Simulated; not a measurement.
# Neighbours in Bi₄Si₃O₁₂, shell by shell

Bi₄Si₃O₁₂, cubic, space group I4̄3d (No. 220), a = 10.311 Å. This is the relaxed structure, by r²SCAN.

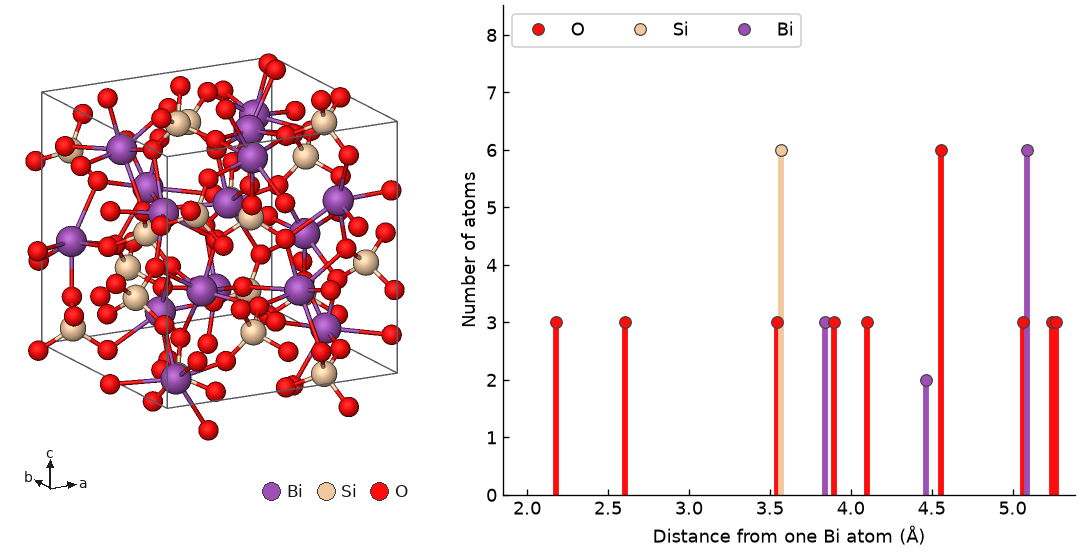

Counting outward from one Bi, the atoms come in shells: 3 O at 2.18 Å, 3 O at 2.60 Å, 3 O at 3.54 Å and 6 Si at 3.57 Å. A pair distribution function has its peaks at these distances, each broadened by the atoms' motion. The nearest other Bi atoms lie 3.84 Å away, 1.76 times as far as the first shell.

| distance (Å) | element | atoms |
| --- | --- | --- |
| 2.177 | O | 3 |
| 2.602 | O | 3 |
| 3.541 | O | 3 |
| 3.569 | Si | 6 |
| 3.838 | Bi | 3 |
| 3.898 | O | 3 |
| 4.101 | O | 3 |
| 4.465 | Bi | 2 |
| 4.555 | O | 6 |
| 5.063 | O | 3 |
| 5.091 | Bi | 6 |
| 5.245 | O | 3 |
| 5.271 | O | 3 |

Whether Bi₄Si₃O₁₂ takes this structure at room conditions isn't tested here.

Measured cost: 4.3 min on 4 threads of Arm Neoverse V1, shared host (cell relaxation, r2SCAN, Si3Bi4O12, 38 atoms, k-mesh 4×4×4, cutoff 500 eV).
